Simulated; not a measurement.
# TaCoS3: one candidate of a structure search

Where does this trial cell of TaCoS3 go when cell and atoms are let free?

Computed with an electronic-structure code (DFT PBE, scalar-relativistic, plane waves, PAW, unless a step's input says otherwise).

2 further runs of the same task are left out: 1 that didn't finish, 1 set aside as unsound or not needed.

## (1) The structure to begin with

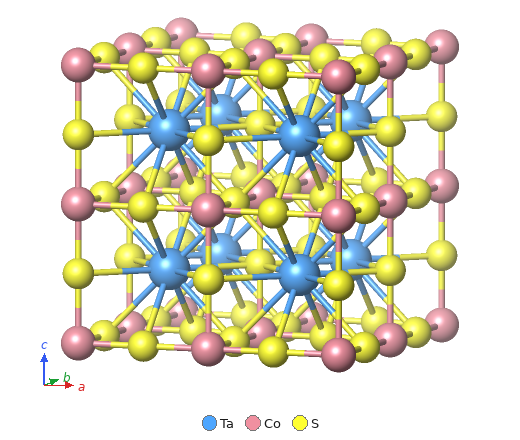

Start, viewed slightly off an axis; tantalum blue, cobalt pink, sulfur yellow. 2×2×2 cells are drawn. Atoms on the faces are drawn again on the opposite ones.

As a file:

```xyz
5
Lattice="4.3836 0.0000 0.0000 0.0000 4.3836 0.0000 0.0000 0.0000 4.3836" Properties=species:S:1:pos:R:3 pbc="T T T"
Ta    2.1918    2.1918    2.1918
Co    0.0000    0.0000    0.0000
S     2.1918    0.0000    0.0000
S     0.0000    2.1918    0.0000
S     0.0000    0.0000    2.1918
```

A structure generator made this guess: species swapped into a database cell of RbCuBr3 (Pm-3m, No. 221), with Ta on the Rb sites, Co on the Cu sites and S on the Br sites. Its size is a rough estimate.

## (2) The guess as it stands, on a coarse mesh

input.yaml

```yaml
crystal:
  lattice:
    - [4.38364632, 0.0, 0.0]
    - [0.0, 4.38364632, 0.0]
    - [0.0, 0.0, 4.38364632]
  atoms:
    - { symbol: Ta, position: [0.5, 0.5, 0.5] }
    - { symbol: Co, position: [0.0, 0.0, 0.0], spin: 3.0 }
    - { symbol: S, position: [0.5, 0.0, 0.0] }
    - { symbol: S, position: [0.0, 0.5, 0.0] }
    - { symbol: S, position: [0.0, 0.0, 0.5] }
basis:
  ecutwfc: 420
kpoints:
  mp_grid: { grid: [4, 4, 4] }
hamiltonian:
  xc: pbe
scf:
  occupations: { method: gaussian, width: 0.1 }
  lower_state_search: "off"
output:
  forces: true
  stress: true
  eigenvalues: true
  populations: true
magnetization:
  spin_polarized: true
```

The run is started by

```console
$ dft run input.yaml --threads 1 --pin off --max-ram 2560MiB --backend cpu --events-out ev --progress --plain --runs-dir out
```

The log of the run, cut to the lines that bear on the results:

```text
Warning: RAYON_NUM_THREADS=1 ignored (pool sized by the plan → 1); use --threads N
[...]
Pseudopotentials: kind: paw
Pseudopotential: Ta, paw, valence charge 13, recommended cutoff 420 eV (normal), Ta.paw
Pseudopotential: Co, paw, valence charge 17, recommended cutoff 420 eV (normal), Co.paw
Pseudopotential: S, paw, valence charge 6, recommended cutoff 420 eV (normal), S.paw
Functional definition: PBE
[...]
Crystal: 5 atoms, lattice volume = 84.238 Å³
Basis set: ecut = 420 eV, 1647 PW (Γ), exchange–correlation on 60×60×60 points (8 copies of the dense FFT grid, shifted against one another)
Bands: 31, of which v1, the nominal top of the filled ones, is band 24 counted from 1 (23 counted from 0)
Symmetry: 48 space group operations
[...]
  atom   1  Ta    -0.00000000     0.00000000     0.00000000
  atom   2  Co    -0.00000000     0.00000000     0.00000000
  atom   3  S      0.00000000    -0.00000000    -0.00000000
  atom   4  S     -0.00000000    -0.00000000     0.00000000
  atom   5  S      0.00000000    -0.00000000     0.00000000
[...]
--- Stress (GPa, compression-positive) ---
       -4.961762       0.000000       0.000000
        0.000000      -4.961762       0.000000
       -0.000000       0.000000      -4.961762
  P = ⅓ Tr σ = -4.9618 GPa (-49.618 kbar)
--- Band table (eV; the first three rows and the last of 20) ---
[...]
--- Löwdin populations: 5 sites ---
  site symbol       q [e]    m [muB]
     0     Ta     12.2486    -1.4266
     1     Co     16.5222     0.3612
     2      S      6.2834     0.1589
     3      S      6.2834     0.1589
     4      S      6.2834     0.1589
  spilling = 0.007896 (of n_electrons = 48.000000)
```

Wall time 3.1 s (1 thread of AMD EPYC 9R45 (Zen 5), shared host); peak memory 0.47 GiB.

Site by site:

| atom | moment in the atom's sphere (μB) | Löwdin electrons |
| --- | --- | --- |
| Ta1 | -1.06 | 12.25 |
| Co2 | 0.37 | 16.52 |
| S3 | 0.09 | 6.28 |
| S4 | 0.09 | 6.28 |
| S5 | 0.09 | 6.28 |

The Löwdin counts miss 0.38 of the 48 electrons, which the atomic orbitals do not span, so they are no charges.

The probe gives pressure -5.0 GPa, largest force 0.00 eV/Å, gap on this mesh none (metal). A guess like this is first relaxed loosely on the coarse mesh.

## (3) A loose first relaxation

input.yaml, as its differences from that of step 2:

```diff
@@ -27 +27,6 @@
   spin_polarized: true
+relax:
+  adjacent_minimum: "off"
+  f_tol: 0.04
+  max_steps: 70
+  cell: { stress_tol: 0.4 }
```

The run is started by

```console
$ dft run input.yaml --threads 1 --pin off --max-ram 2560MiB --backend cpu --events-out ev --progress --plain --runs-dir out
```

The log of the run:

```text
Warning: RAYON_NUM_THREADS=1 ignored (pool sized by the plan → 1); use --threads N
Engine: dft, x86_64-unknown-linux-gnu
[... 5 set-up lines as earlier in the session ...]
  parameter kappa = 0.804
  parameter beta = 0.06672455060314922
  exchange = pbe_x(kappa = kappa, mu = beta*pi^2/3)
  correlation = pbe_c(beta = beta)
Crystal: 5 atoms, lattice volume = 84.238 Å³
Basis set: ecut = 420 eV, 1647 PW (Γ), exchange–correlation on 60×60×60 points (8 copies of the dense FFT grid, shifted against one another)
Bands: 31, of which v1, the nominal top of the filled ones, is band 24 counted from 1 (23 counted from 0)
[... 1 set-up line as earlier in the session ...]
Space group: Pm-3m (ITA 221), of the structure as read, at distance tolerance 4.4e-5 Å
Magnetic group: BNS 221.92 (UNI 1594), of the structure as read, at distance tolerance 4.4e-5 Å
k-points: 10 of 64
Non-local potential: Ta, projectors of the file, l = 0: 3, l = 1: 2, l = 2: 2, l = 3: 1
Non-local potential: Co, projectors of the file, l = 0: 3, l = 1: 2, l = 2: 3, l = 3: 1
Non-local potential: S, projectors of the file, l = 0: 2, l = 1: 2, l = 2: 2
PAW form: soft (Blöchl's): semilocal exchange-correlation on the pseudo side does not see the compensation charge
PAW one-centre angular grid: Ta, 590 points (default); XC on 64 Gauss nodes
PAW one-centre angular grid: Co, 590 points (default); XC on 64 Gauss nodes
PAW one-centre angular grid: S, 110 points (default); XC on 64 Gauss nodes
Initial density: superposition of atomic densities (chi_scale 0.1, normalization cell, long waves kept (reshape's long-wave potential 0.00 eV rms))
Starting moments: Σ|m| = 3 μB on 1 of 5 sites
Initial wavefunctions: pseudopotential atomic-orbital guess
Functional: x = pbe(κ = 0.804, μ = 0.2195149727645171), c = pbe(β = 0.06672455060314922)
SCF iter   1: F=—  HF=-17762.596963 eV  |F-HF|=—  |Δ(HF+E_count)|=         —  Δρ=1.21e-1 (↑1.21e-1 ↓7.55e-2)  dr2=2.81e1  dr2_m=4.69e-1  M=2.185 μB ∫|m|=2.792 μB  β_m=0.30  ethr=3.10e-3  ⟨swp⟩=5.8  Hψ=5453  notcnv=0  defer=5
automatic band count: the SCF goes on with 36 bands, as 31 were too few: the levels above may hold too much charge
preconditioner: auto → Kerker (q_TF=auto, 2.484 Å⁻¹)  [metal: Δε(μ)=0.014 eV  Ē_g=9.114 eV  σ=0.100 eV  W_gap=0.08  n_scr=26 (ndim 8)  ℏωp=22.9 eV  f_vac=0.000  D(μ)=7.79/eV (n_scr^D=92)]
spin=Collinear: Kerker preconditioning applied to the charge; magnetization (m = ρ↑ − ρ↓) channel mixes plain (no charge-response kernel on spin).
SCF iter   2: F=—  HF=-17765.436621 eV  |F-HF|=—  |Δ(HF+E_count)|=    2.84e0  Δρ=2.38e-1 (↑3.07e-2 ↓2.38e-1)  dr2=4.83e1  dr2_m=1.05e1  M=0.565 μB ∫|m|=0.693 μB  β_m=0.30  ethr=3.10e-3  ⟨swp⟩=3.0  Hψ=1706  notcnv=0  defer=73
preconditioner: auto → Resta (q_TF=auto, 2.484 Å⁻¹)  ε∞=6.5  [insulator: Δε(μ)=0.150 eV  Ē_g=9.777 eV  σ=0.100 eV  W_gap=0.67  n_scr=26 (ndim 8)  ℏωp=22.9 eV  f_vac=0.000  D(μ)=1.43/eV (n_scr^D=6)  ε∞_Penn≈6.5]
spin=Collinear: Resta preconditioning applied to the charge; magnetization (m = ρ↑ − ρ↓) channel mixes plain (no charge-response kernel on spin).
SCF iter   3: F=—  HF=-17761.595839 eV  |F-HF|=—  |Δ(HF+E_count)|=    3.84e0  Δρ=1.23e-1 (↑6.47e-2 ↓1.23e-1)  dr2=4.54e0  dr2_m=6.68e0  M=0.516 μB ∫|m|=1.387 μB  β_m=0.30  ethr=3.10e-3  ⟨swp⟩=2.6  Hψ=1529  notcnv=0  defer=78
SCF iter   4: F=—  HF=-17761.994189 eV  |F-HF|=—  |Δ(HF+E_count)|=   3.98e-1  Δρ=9.54e-2 (↑9.54e-2 ↓3.64e-2)  dr2=1.56e1  dr2_m=8.51e-1  M=1.739 μB ∫|m|=2.738 μB  β_m=0.30  ethr=3.10e-3  ⟨swp⟩=2.1  Hψ=1128  notcnv=0  defer=88
SCF iter   5: F=—  HF=-17761.536731 eV  |F-HF|=—  |Δ(HF+E_count)|=   4.57e-1  Δρ=9.85e-2 (↑7.07e-2 ↓9.85e-2)  dr2=9.46e-1  dr2_m=5.49e0  M=0.559 μB ∫|m|=1.773 μB  β_m=0.30  ethr=3.10e-3  ⟨swp⟩=2.1  Hψ=994  notcnv=0  defer=77
SCF iter   6: F=—  HF=-17761.955630 eV  |F-HF|=—  |Δ(HF+E_count)|=   4.19e-1  Δρ=9.95e-2 (↑5.28e-2 ↓9.95e-2)  dr2=2.51e0  dr2_m=4.42e0  M=0.137 μB ∫|m|=1.542 μB  β_m=0.30  ethr=1.97e-3  ⟨swp⟩=2.0  Hψ=932  notcnv=0  defer=79
SCF iter   7: F=—  HF=-17761.892860 eV  |F-HF|=—  |Δ(HF+E_count)|=   6.28e-2  Δρ=7.40e-2 (↑5.62e-2 ↓7.40e-2)  dr2=3.61e-1  dr2_m=3.27e0  M=0.315 μB ∫|m|=1.842 μB  β_m=0.30  ethr=1.97e-3  ⟨swp⟩=1.6  Hψ=725  notcnv=0  defer=80
SCF iter   8: F=—  HF=-17762.102120 eV  |F-HF|=—  |Δ(HF+E_count)|=   2.09e-1  Δρ=6.67e-2 (↑4.37e-2 ↓6.67e-2)  dr2=6.26e-1  dr2_m=2.34e0  M=0.109 μB ∫|m|=1.714 μB  β_m=0.30  ethr=7.53e-4  ⟨swp⟩=1.9  Hψ=735  notcnv=0  defer=78
SCF iter   9: F=—  HF=-17762.233599 eV  |F-HF|=—  |Δ(HF+E_count)|=   1.31e-1  Δρ=5.47e-2 (↑3.42e-2 ↓5.47e-2)  dr2=5.36e-1  dr2_m=1.52e0  M=0.002 μB ∫|m|=1.642 μB  β_m=0.30  ethr=7.53e-4  ⟨swp⟩=1.4  Hψ=785  notcnv=0  defer=83
Mixer restart at iter 9: flushing history
spin-set hold released at iteration 9 (the charge has settled, or the pull on large starting moments outlasts its swing): the magnetisation degrees of freedom join the quasi-Newton model from the next iteration; the mixer history was flushed
SCF iter  10: F=—  HF=-17762.418652 eV  |F-HF|=—  |Δ(HF+E_count)|=   1.85e-1  Δρ=4.65e-2 (↑4.65e-2 ↓2.08e-2)  dr2=3.64e0  dr2_m=1.73e-1  M=0.408 μB ∫|m|=2.057 μB  β_m=0.30  ethr=7.53e-4  ⟨swp⟩=2.0  Hψ=981  notcnv=0  defer=83
SCF iter  11: F=—  HF=-17762.717132 eV  |F-HF|=—  |Δ(HF+E_count)|=   2.98e-1  Δρ=8.92e-2 (↑1.19e-2 ↓8.92e-2)  dr2=6.67e0  dr2_m=1.62e0  M=-0.368 μB ∫|m|=1.355 μB  β_m=0.03  ethr=7.53e-4  ⟨swp⟩=2.4  Hψ=1443  notcnv=0  defer=82  recentre
SCF iter  12: F=—  HF=-17762.330908 eV  |F-HF|=—  |Δ(HF+E_count)|=   3.86e-1  Δρ=3.67e-2 (↑2.67e-2 ↓3.67e-2)  dr2=1.65e-1  dr2_m=7.71e-1  M=-0.068 μB ∫|m|=1.636 μB  β_m=0.12  ethr=7.53e-4  ⟨swp⟩=2.1  Hψ=1161  notcnv=0  defer=82
SCF iter  13: F=—  HF=-17762.514518 eV  |F-HF|=—  |Δ(HF+E_count)|=   1.84e-1  Δρ=6.49e-2 (↑1.12e-2 ↓6.49e-2)  dr2=3.02e0  dr2_m=1.01e0  M=-0.354 μB ∫|m|=1.433 μB  β_m=0.09  ethr=3.44e-4  ⟨swp⟩=2.0  Hψ=1029  notcnv=0  defer=82  recentre
SCF iter  14: F=—  HF=-17762.888113 eV  |F-HF|=—  |Δ(HF+E_count)|=   3.74e-1  Δρ=8.25e-2 (↑1.38e-2 ↓8.25e-2)  dr2=7.92e0  dr2_m=1.17e0  M=-0.394 μB ∫|m|=1.236 μB  β_m=0.05  ethr=3.44e-4  ⟨swp⟩=2.0  Hψ=995  notcnv=0  defer=82
SCF iter  15: F=—  HF=-17762.712606 eV  |F-HF|=—  |Δ(HF+E_count)|=   1.76e-1  Δρ=6.46e-2 (↑1.16e-2 ↓6.46e-2)  dr2=5.07e0  dr2_m=7.09e-1  M=-0.404 μB ∫|m|=1.263 μB  β_m=0.11  ethr=3.44e-4  ⟨swp⟩=1.9  Hψ=837  notcnv=0  defer=82
SCF iter  16: F=—  HF=-17762.495024 eV  |F-HF|=—  |Δ(HF+E_count)|=   2.18e-1  Δρ=2.20e-2 (↑5.72e-3 ↓2.20e-2)  dr2=4.27e-1  dr2_m=1.23e-1  M=-0.533 μB ∫|m|=1.446 μB  β_m=0.33  ethr=3.44e-4  ⟨swp⟩=2.1  Hψ=1100  notcnv=0  defer=83
SCF iter  17: F=—  HF=-17762.501999 eV  |F-HF|=—  |Δ(HF+E_count)|=   6.97e-3  Δρ=1.18e-2 (↑3.47e-3 ↓1.18e-2)  dr2=1.92e-1  dr2_m=1.77e-2  M=-0.618 μB ∫|m|=1.662 μB  β_m=0.66  ethr=3.44e-4  ⟨swp⟩=1.6  Hψ=958  notcnv=0  defer=82
SCF iter  18: F=—  HF=-17762.501459 eV  |F-HF|=—  |Δ(HF+E_count)|=   5.40e-4  Δρ=2.03e-3 (↑2.03e-3 ↓1.33e-3)  dr2=2.67e-3  dr2_m=2.01e-3  M=-0.622 μB ∫|m|=1.672 μB  β_m=0.83  ethr=3.44e-4  ⟨swp⟩=1.0  Hψ=747  notcnv=0  defer=82
SCF iter  19: F=—  HF=-17762.505910 eV  |F-HF|=—  |Δ(HF+E_count)|=   4.45e-3  Δρ=5.12e-3 (↑6.68e-4 ↓5.12e-3)  dr2=2.78e-2  dr2_m=5.22e-3  M=-0.626 μB ∫|m|=1.877 μB  β_m=0.83  ethr=5.57e-6  ⟨swp⟩=2.1  Hψ=923  notcnv=0  defer=83
SCF iter  20: F=—  HF=-17762.508709 eV  |F-HF|=—  |Δ(HF+E_count)|=   2.80e-3  Δρ=3.54e-3 (↑1.01e-3 ↓3.54e-3)  dr2=1.92e-2  dr2_m=1.52e-3  M=-0.620 μB ∫|m|=2.068 μB  β_m=0.78  ethr=5.57e-6  ⟨swp⟩=2.0  Hψ=1004  notcnv=0  defer=83
SCF iter  21: F=—  HF=-17762.509117 eV  |F-HF|=—  |Δ(HF+E_count)|=   4.08e-4  Δρ=2.93e-3 (↑1.23e-3 ↓2.93e-3)  dr2=1.75e-2  dr2_m=5.79e-4  M=-0.618 μB ∫|m|=2.229 μB  β_m=0.62  ethr=5.57e-6  ⟨swp⟩=2.0  Hψ=957  notcnv=0  defer=83
SCF iter  22: F=—  HF=-17762.508634 eV  |F-HF|=—  |Δ(HF+E_count)|=   4.83e-4  Δρ=1.34e-3 (↑1.78e-4 ↓1.34e-3)  dr2=1.84e-3  dr2_m=2.87e-4  M=-0.621 μB ∫|m|=2.145 μB  β_m=0.51  ethr=5.57e-6  ⟨swp⟩=1.9  Hψ=744  notcnv=0  defer=83
SCF iter  23: F=—  HF=-17762.508593 eV  |F-HF|=—  |Δ(HF+E_count)|=   4.05e-5  Δρ=2.82e-4 (↑1.02e-4 ↓2.82e-4)  dr2=1.16e-4  dr2_m=9.51e-6  M=-0.620 μB ∫|m|=2.132 μB  β_m=0.76  ethr=3.83e-6  ⟨swp⟩=1.3  Hψ=656  notcnv=0  defer=83
SCF iter  24: F=—  HF=-17762.508591 eV  |F-HF|=—  |Δ(HF+E_count)|=   1.64e-6  Δρ=3.30e-5 (↑2.73e-5 ↓3.30e-5)  dr2=3.61e-7  dr2_m=6.70e-7  M=-0.619 μB ∫|m|=2.139 μB  β_m=0.83  ethr=2.41e-7  ⟨swp⟩=1.0  Hψ=637  notcnv=0  defer=83
SCF iter  25: F=—  HF=-17762.508543 eV  |F-HF|=—  |Δ(HF+E_count)|=   4.79e-5  Δρ=7.08e-6 (↑3.99e-6 ↓7.08e-6)  dr2=4.84e-8  dr2_m=7.23e-9  M=-0.619 μB ∫|m|=2.140 μB  β_m=0.91  ethr=2.08e-10  ⟨swp⟩=8.3  Hψ=3640  notcnv=0
SCF iter  26: F=—  HF=-17762.508544 eV  |F-HF|=—  |Δ(HF+E_count)|=   3.39e-8  Δρ=1.53e-5 (↑5.67e-6 ↓1.53e-5)  dr2=3.42e-7  dr2_m=1.95e-8  M=-0.619 μB ∫|m|=2.140 μB  β_m=0.96  ethr=1.01e-10  ⟨swp⟩=2.0  Hψ=952  notcnv=0  recentre
SCF iter  27: F=-17762.508543 eV  HF=-17762.508543 eV  |F-HF|=1.34e-8  |Δ(HF+E_count)|=   1.25e-8  Δρ=2.35e-6 (↑2.06e-6 ↓2.35e-6)  dr2=1.44e-8  dr2_m=6.35e-11  M=-0.619 μB ∫|m|=2.141 μB  ethr=1.01e-10  ⟨swp⟩=2.3  Hψ=1954  notcnv=0
SCF 1 converged in 27 iterations: F = -17762.508543 eV  dr2 = 1.44e-8
relax step   1: F+E_penalty+E_count = -17762.50854349 eV  Δ(F+E_penalty+E_count) = +0.000e0 eV  max|allowed force component| = 1.671e-28 eV/Å  Δτ_max = 0.0000 Å  P = -4.962 GPa  Ω = 84.238 Å³  (27 SCF iters, dr2 threshold 1.00e-7 eV, accepted)
[... 21 lines left out ...]
relax step   2: F+E_penalty+E_count = -17762.56829118 eV  Δ(F+E_penalty+E_count) = -5.975e-2 eV  max|allowed force component| = 5.299e-30 eV/Å  Δτ_max = 0.0000 Å  P = -1.398 GPa  Ω = 81.320 Å³  energy of the carried Pulay correction = +6.116e-4 eV  (11 SCF iters, dr2 threshold 5.00e-7 eV, accepted)
[... 17 lines left out ...]
relax step   3: F+E_penalty+E_count = -17762.57282022 eV  Δ(F+E_penalty+E_count) = -4.529e-3 eV  max|allowed force component| = 9.433e-30 eV/Å  Δτ_max = 0.0000 Å  P = +0.158 GPa  Ω = 80.230 Å³  energy of the carried Pulay correction = +8.456e-4 eV  (10 SCF iters, dr2 threshold 5.00e-7 eV, accepted)
[... 14 lines left out ...]
relax step   4: F+E_penalty+E_count = -17762.57203983 eV  Δ(F+E_penalty+E_count) = +7.804e-4 eV  max|allowed force component| = 3.977e-30 eV/Å  Δτ_max = 0.0000 Å  P = +0.153 GPa  Ω = 80.230 Å³  stress off target by 1.53e-1 GPa  SCF on the basis re-selected at this cell (its energy is not comparable with the rows above)  (9 SCF iters)
basis re-selected at this cell: Δ(F+E_penalty+E_count) = +7.804e-4 eV, ΔP = -0.005 GPa vs the last step (what re-selecting the basis moved, of the pressure what is left beyond the Pulay correction that the steps carried, after the strain that the cell walked since its last selection, with what the two solves' SCF thresholds leave and, on support functions, any second-order correction that the steps lacked; it is no measure of the basis error at this ecutwfc). This SCF's stress stands 1.53e-1 GPa from its target on what of the cell is left free (relax.cell.stress_tol is 4.00e-1 GPa) and its largest allowed force component is 3.98e-30 eV/Å (relax.f_tol is 4.00e-2 eV/Å): within both
SCF converged after 9 iterations
Magnetization: -0.6432 μB (23.6784 up, 24.3216 down)
Absolute magnetization: 1.6833 μB (∫|ρ↑−ρ↓|, with the PAW one-centre terms)
Spin contamination: 0.1790 ħ² per cell (⟨S²⟩ above its minimum at these occupations)
Per-site moments (μB) at R_I (Å): [(-0.8764736129840278, 1.2580228888521403), (0.24097604921496923, 0.8895565155952389), (0.06493098296450261, 0.8895565155952389), (0.06493098296450256, 0.8895565155952389), (0.06493098296450248, 0.8895565155952389)]
Free energy (F): -17762.572040 eV
Harris-Foulkes:  -17762.572040 eV  (|F-HF|=9.46e-11)
Internal energy: -17762.552347 eV  (E = F + TS)
E sigma→0 (E₀):  -17762.562194 eV
Entropy (-TS):   -0.019693 eV (-3.939 meV/atom)
Fermi energy:    12.573322 eV
--- Per-component energies (eV) ---
  E_band       = -454.668751
  E_kinetic    = 1142.995418
  E_local      = -5226.292172  (includes V_loc(G=0)·N_el)
  E_nonlocal   = 557.856973
  E_hartree    = 2181.269604
  E_xc         = -667.956103
  E_vxc        = -670.864486  (∫ρ·V_xc dr)
  E_paw        = -11714.785247  (= ΣΔE_a)
  E_vpaw       = -620.903897  (= ΣTr[D̂ρ^β])
  E_aug_tail   = 0.000295  (compensation charges beyond the density's cutoff)
  E_ewald      = -4035.641117
  E_smearing   = -0.019693  (= −TS)
  E_closure    = -0.000000  (closes the sum)
  Σ components = -17762.572040   (vs F -17762.572040, Δ=0.00e0)
--- Forces (eV/Å), atoms counted from 1 ---
  atom   1  Ta     0.00000000    -0.00000000     0.00000000
  atom   2  Co    -0.00000000     0.00000000    -0.00000000
  atom   3  S      0.00000000    -0.00000000    -0.00000000
  atom   4  S      0.00000000    -0.00000000     0.00000000
  atom   5  S     -0.00000000    -0.00000000    -0.00000000
  max |Σ_I F_I| component: 6.41e-30 eV/Å
--- Stress (GPa, compression-positive) ---
        0.152761      -0.000000       0.000000
       -0.000000       0.152761       0.000000
        0.000000       0.000000       0.152761
  P = ⅓ Tr σ = 0.1528 GPa (1.528 kbar)
--- Band table (eV; the first three rows and the last of 20) ---
  k-point 0 ↑: bands = ["-82.3704", "-56.8719", "-45.7162", "-45.7162", "-45.7162", "-23.1434", "-23.1434", "-23.1434", "-3.2329", "-0.0218", "-0.0218", "6.4929", "6.4929", "6.4929", "10.2559", "10.2559", "10.2559", "10.5245", "10.5245", "10.5245", "11.1418", "11.1418", "11.8940", "11.8940", "11.8940", "12.0181", "12.7209", "12.7209", "12.9058", "12.9058", "12.9058", "18.7121", "21.2761", "21.2761", "21.2761", "21.2868"]
[... 3 lines left out ...]
--- Relaxed structure (3 steps of the walk, 3 accepted, 1 SCFs on fresh bases) ---
  F+E_penalty+E_count = -17762.57203983 eV   max|allowed force component| = 3.977e-30 eV/Å   (the final SCF, on the basis selected at the relaxed cell)
  cell:  # Å, volume = 80.2304 Å³
    - [4.313001287734491, 9.629649721936178e-35, 4.493836536903551e-34]
    - [2.2870418089598426e-34, 4.313001287734491, -6.419766481290786e-35]
    - [5.7777898331617076e-34, 0.0, 4.313001287734491]
  atoms:
    - { symbol: Ta, position: [0.5, 0.5, 0.5] }
    - { symbol: Co, position: [-4.686339006478895e-35, -2.3431695032491042e-35, -1.1715847516227538e-35] }
    - { symbol: S, position: [0.5, -8.201093261377359e-35, 1.7573771274411238e-35] }
    - { symbol: S, position: [-4.6863390064602483e-35, 0.5, 7.615300885570875e-35] }
    - { symbol: S, position: [1.8745356026056766e-34, 9.372678013009069e-35, 0.5] }
--- Löwdin populations: 5 sites ---
  site symbol       q [e]    m [muB]
     0     Ta     12.2778    -1.2012
     1     Co     16.5562     0.2307
     2      S      6.2547     0.1181
     3      S      6.2547     0.1181
     4      S      6.2547     0.1181
  spilling = 0.008374 (of n_electrons = 48.000000)
```

It took 7.2 s on 1 thread of AMD EPYC 9R45 (Zen 5), shared host; peak memory 0.49 GiB.

The steps of the relaxation:

| step | E - E(step 1) (eV/cell) | largest force component (eV/Å) | pressure (GPa) | volume (Å³) |
| --- | --- | --- | --- | --- |
| 1 | 0.0000 | 0.0000 | -4.96 | 84.24 |
| 2 | -0.0597 | 0.0000 | -1.40 | 81.32 |
| 3 | -0.0643 | 0.0000 | 0.16 | 80.23 |
| 4 | -0.0635 | 0.0000 | 0.15 | 80.23 |

Step 1 is the start. Step 4 repeats the geometry before it on a plane-wave basis chosen anew for that cell, so its energy need not be comparable with the rows above.

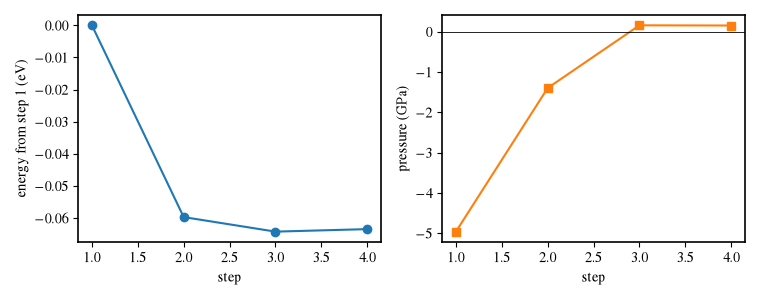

Energy and pressure along the relaxation.

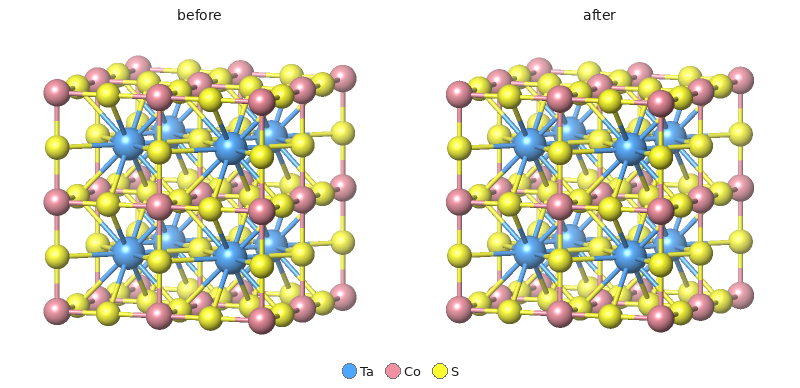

The structure before (left) and after (right) the relaxation, drawn at the same scale. The change is too small to see at this scale.

|  | before | after | change |
| --- | --- | --- | --- |
| a (Å) | 4.384 | 4.313 | -1.6 % |
| b (Å) | 4.384 | 4.313 | -1.6 % |
| c (Å) | 4.384 | 4.313 | -1.6 % |
| volume (Å³/atom) | 16.85 | 16.05 | -4.8 % |
| shortest distance (Å) | 2.192 | 2.157 | -1.6 % |
| space group (0.01 Å) | Pm-3m | Pm-3m | same |

Forces and stress were held to the start's 48 operations: a distortion of lower symmetry was not tested.

Site by site:

```csv
atom,moment in the atom's sphere (μB),Löwdin electrons
Ta1,-0.88,12.28
Co2,0.24,16.56
S3,0.06,6.25
S4,0.06,6.25
S5,0.06,6.25
```

The Löwdin counts miss 0.40 of the 48 electrons, which the atomic orbitals do not span, so they are no charges.

(Continued in part 2 of 3.)
